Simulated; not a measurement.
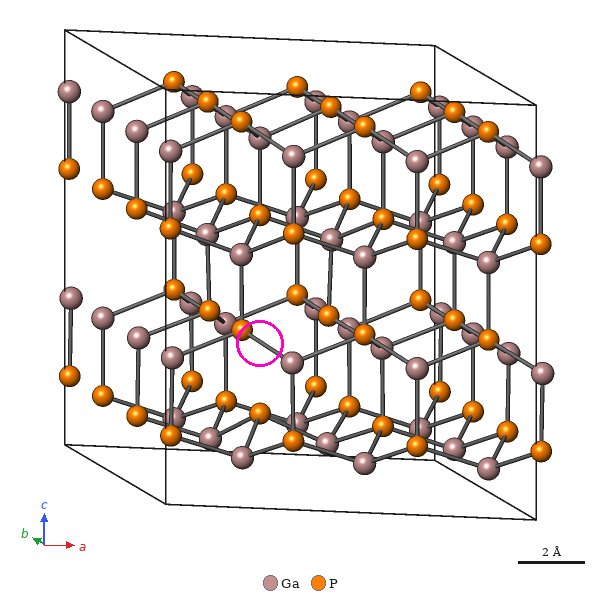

We look at a ball-and-stick model of the crystal slightly off an axis. Thin lines show the supercell, with boundary atoms drawn in all their periodic places. The host is GaP, in a cell of 72 sites, and the cell carries a charge of -2. A ring marks the defect's site.

**Describe the defect.**

A gallium vacancy. Around the empty site lie four P at about 2.1 to 2.3 Å.

Theory: DFT PBE, scalar-relativistic, plane waves, PAW. Numerical settings: an energy cutoff of 420 eV, a 1×1×1 mesh of k-points, Gaussian smearing of 0.01 eV, collinear spins.

**Does the defect carry a magnetic moment?**

Yes, 1.0 μB in the cell.

The atoms were relaxed in the host's cell with DFT PBE, scalar-relativistic, plane waves, PAW.

Time and hardware: the PBE relaxation behind this (71 atoms in its input) took 92 s (wall time) on 4 threads of Arm Neoverse V1, with a peak memory of 3.2 GiB. The machine was shared, so the time is rough. The program was a development build.
